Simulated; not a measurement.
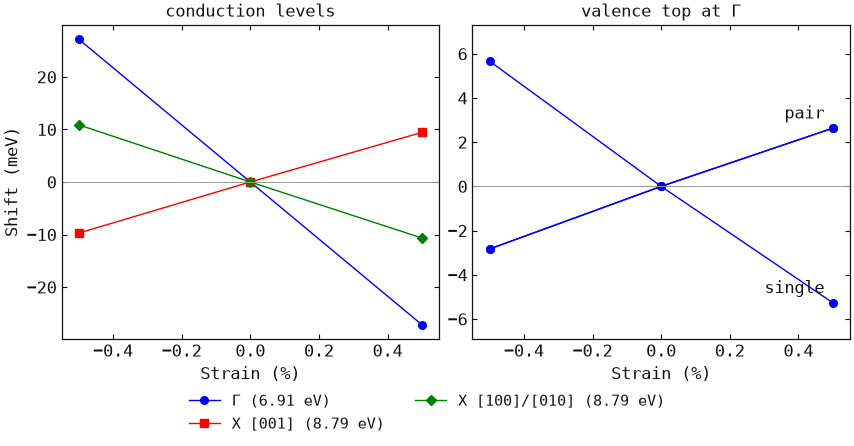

Shifts of the lowest conduction level at the points named, against the centre of the valence top at Γ (unstrained energies in the legend), and the splitting of that top about its centre. Directions are on the cubic axes.

System: rocksalt KF, space group Fm-3m (No. 225), 2 atoms in the primitive cell, in a cell relaxed beforehand; cubic a = 5.318 Å. Here the cell is stretched along z by ±0.5 %, with x and y held, and the atoms are carried along without relaxing. Method: r2SCAN, built-in PAW set, no spin polarisation, no spin-orbit coupling, 8×8×8 k mesh, 500 eV cutoff, fixed occupations.

> How fast does each conduction level move?

For each 1 % of strain: −54 meV at Γ, +19 meV at X [001] and −22 meV at X [100]/[010].

> What shear deformation potential follows for the X levels?

For the X levels E[001] − E[100] = Ξu (εzz − εxx), and the splitting is +41 meV for 1 %, so Ξu = 4.1 eV.

> How does the valence top split?

The threefold valence top splits at 16 meV for each 1 % of strain; under tension the single level lies below the pair. With E(single) − E(pair) = 3b (εzz − εxx), b = −0.55 eV.

The PAW data sets were made with another functional. LDA, GGA and most meta-GGA functionals understate gaps. Spin-orbit coupling, left out here, splits this threefold top even without strain.

Cost: 3 timed runs behind this (inputs of 2 atoms) took 3.5 to 5.8 s of wall time each, on one thread of Arm Neoverse V1. Launch command: `dft run input.yaml --threads 1 --pin off --max-ram 3072MiB --backend cpu --events-out ev --progress --plain --runs-dir out`. The hosts were shared with other jobs. The program was a development build.
